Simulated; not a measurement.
# Relaxation around a Ba vacancy in BaSnF₆

A Ba vacancy in BaSnF₆, a crystal with space group R3̄: charge state −2, in a supercell of 63 atoms. The atoms were relaxed with PBEsol.

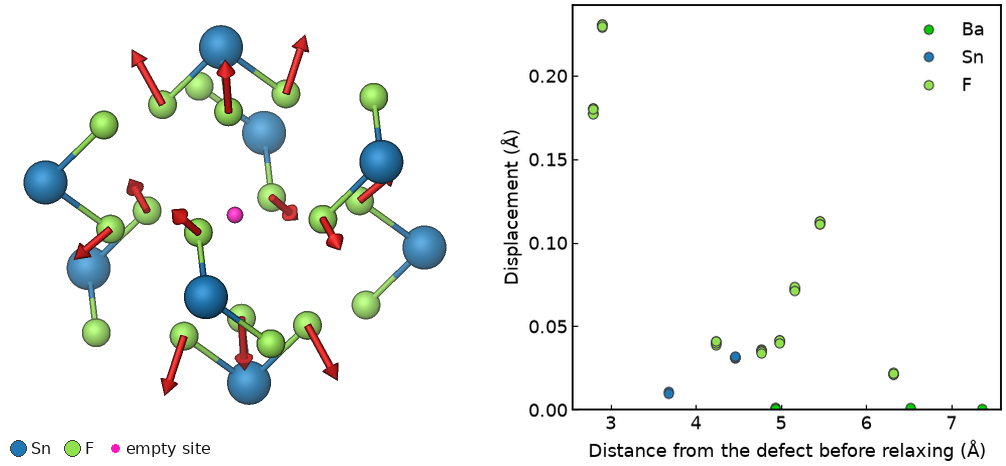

Left: the surroundings of the defect before relaxing, with arrows 6 times as long as the displacements. Right: how far each atom moves.

The nearest neighbours of the empty site are twelve F. Their distance from it grows from 2.84 to 3.03 Å on average. The largest displacement is 0.23 Å; beyond 4.9 Å, half the shortest distance between a defect and its periodic image, no atom moves by more than 0.12 Å.

The run (relaxation of atoms, PBEsol, Ba7Sn8F48, 63 atoms, charge -2, k-mesh 1×1×1, cutoff 420 eV) took 75 s on 4 threads of Arm Neoverse V2, shared host.
